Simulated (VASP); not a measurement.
# Neighbours in YbAl₃, shell by shell

YbAl₃ (space group Pm3̄m, No. 221), a = 4.195 Å. The picture shows the structure after relaxing cell and atoms with LDA in VASP.

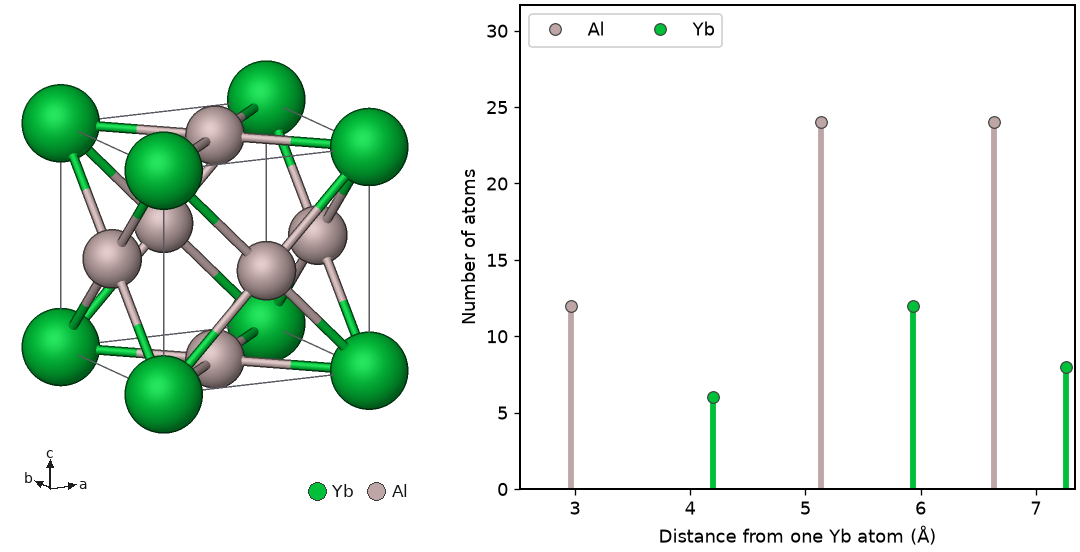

Counting outward from one Yb, the atoms come in shells: 12 Al at 2.97 Å, 6 Yb at 4.20 Å, 24 Al at 5.14 Å and 12 Yb at 5.93 Å. A pair distribution function has its peaks at these distances, each broadened by the atoms' motion. The nearest other Yb atoms lie 4.20 Å away, 1.41 times as far as the first shell.

| distance (Å) | element | atoms |
| --- | --- | --- |
| 2.966 | Al | 12 |
| 4.195 | Yb | 6 |
| 5.138 | Al | 24 |
| 5.933 | Yb | 12 |
| 6.633 | Al | 24 |
| 7.266 | Yb | 8 |

Measured cost: 33 s on 8 MPI ranks of Intel Xeon Platinum 8488C (Sapphire Rapids), shared host (VASP, cell relaxation, LDA, spin-polarised, YbAl3, 4 atoms, k-mesh 8×8×8, cutoff 450 eV).
